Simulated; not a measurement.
# Atomic motion in the optical modes of ZrSeS

ZrSeS (space group P3m1, No. 156), with a = 3.645 Å and c = 5.817 Å. The arrows show how the atoms move in three of the vibrations at the zone centre; half a period later all arrows turn round. Modes computed with LDA by linear response (a plane-wave cutoff of 420 eV and 12 × 12 × 6 k-points), at the computed lattice constants.

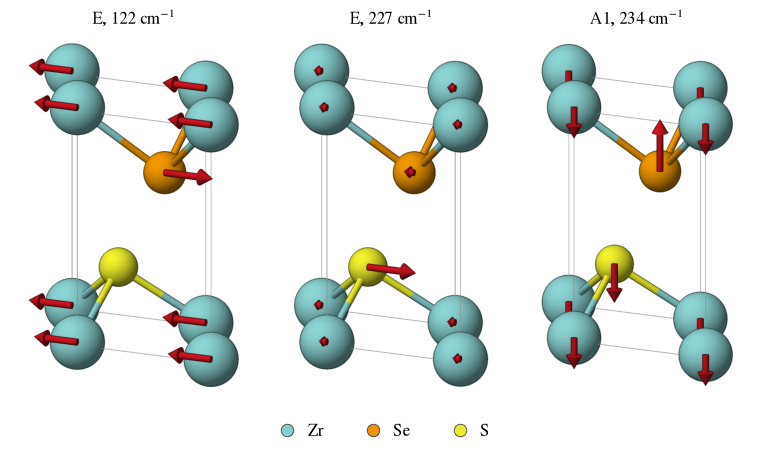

The E mode at 122 cm⁻¹ is twofold, so the motion can also point elsewhere; in it Se has 51 % of the kinetic energy. It absorbs infrared light. The E mode at 227 cm⁻¹ is twofold, so the motion can also point elsewhere; in it S has 84 % of the kinetic energy. It absorbs infrared light. The A1 mode at 234 cm⁻¹: Se has 61 % of the kinetic energy. For polar vibrations these are the transverse frequencies; the longitudinal partner, which the crystal's own electric field lifts, lies higher.

The run says nothing on whether this crystal structure is the stable one.

The run (DFPT phonons, LDA, ZrSeS, 3 atoms, k-mesh 12×12×6, cutoff 420 eV) took 3.4 min on 2 threads of Intel Xeon Platinum 8581C at 2.10GHz (Emerald Rapids), shared host.
